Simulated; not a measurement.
# Single-point calculation of C2H2AlS (charge −1)

C2H2AlS, charge −1, computed with RKS r2SCAN-D4/def2-TZVPPD.

The geometry comes from this level: PBE0-D4/def2-TZVPD.

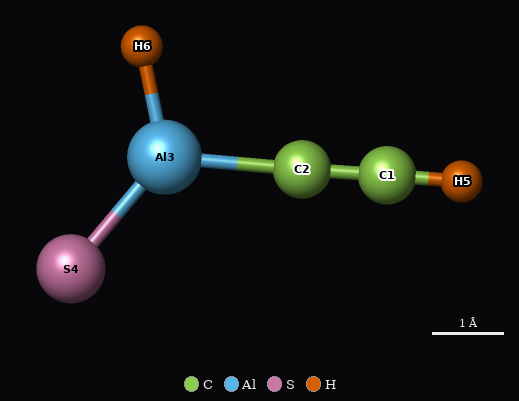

*The input geometry (ball-and-stick view, seen on its broad side; atoms are numbered from 1 in the order of the input). Sticks mark near contacts.*

Bond lengths as drawn: Al–C 1.97 Å, Al–H 1.61 Å, Al–S 2.08 Å, C–C 1.22 Å and C–H 1.07 Å.

### Input
```yaml
crystal:
  periodic: [false, false, false]
  atoms:
    - {symbol: C, position_ang: [0.413741, 1.105638, -1.478992]}
    - {symbol: C, position_ang: [0.149661, 0.397462, -0.527144]}
    - {symbol: Al, position_ang: [-0.258550, -0.726052, 1.035705]}
    - {symbol: S, position_ang: [-1.393443, -2.465176, 0.987460]}
    - {symbol: H, position_ang: [0.637735, 1.717604, -2.322173]}
    - {symbol: H, position_ang: [0.450857, -0.029477, 2.305144]}
basis:
  gaussian: {orbitals: "def2-TZVPPD.json"}
total_charge: -1
hamiltonian: {xc: r2scan, dispersion: d4}
```

Run as:
```bash
dft run in.yaml --threads 2 --pin off --events-out ev --progress --plain --max-ram 4352MiB
```

### What the program printed
```
Functional definition: r2SCAN
  name "r2SCAN"
  cite "Furness, Kaplan, Ning, Perdew & Sun, J. Phys. Chem. Lett. 11, 8208 (2020) doi:10.1021/acs.jpclett.0c02405"
  cite "Furness, Kaplan, Ning, Perdew & Sun, J. Phys. Chem. Lett. 11, 9248 (2020) doi:10.1021/acs.jpclett.0c03077"
  parent r2scan
  parameter k0 = 0.174
  parameter k1 = 0.065
  parameter a1 = 4.9479
  exchange = r2scan_x(k0 = k0, k1 = k1, a1 = a1)
  correlation = r2scan_c
1085 factors; their error is unknown
mean field evaluation 1: about -19535.1021 eV, gradient 3.7e1 eV
mean field evaluation 2: about -19531.6729 eV, gradient 5.0e1 eV
mean field evaluation 4: about -19538.6144 eV, gradient 5.7e0 eV
mean field evaluation 8: about -19538.7070 eV, gradient 2.1e-1 eV
mean field evaluation 16: about -19538.6851 eV, gradient 4.9e-4 eV
mean field -19538.68512282 eV, -718.0334344671 hartree, gradient 7.3e-5 eV, S^2 0.000000; 0 other end points of the search recorded, 0 dependent functions left out
reference -19538.68513994 eV, -718.0334350963 hartree; 22, 22 occupied and 185, 185 virtual orbitals, 1085 factors
Total energy: -19538.71965668 eV, -718.0347035633 hartree
```

### Summary

- outcome: converged
- total energy: −19538.7197 eV
- mean-field energy: −19538.6851 eV
- dispersion energy: −0.0345 eV
- SCF solution under orbital rotations: stable
- hardware: 2 threads of Intel Xeon, 31 GiB of memory available, shared host
- wall time: 2.6 s (CPU time 4.9 s)
- peak memory: 0.27 GiB
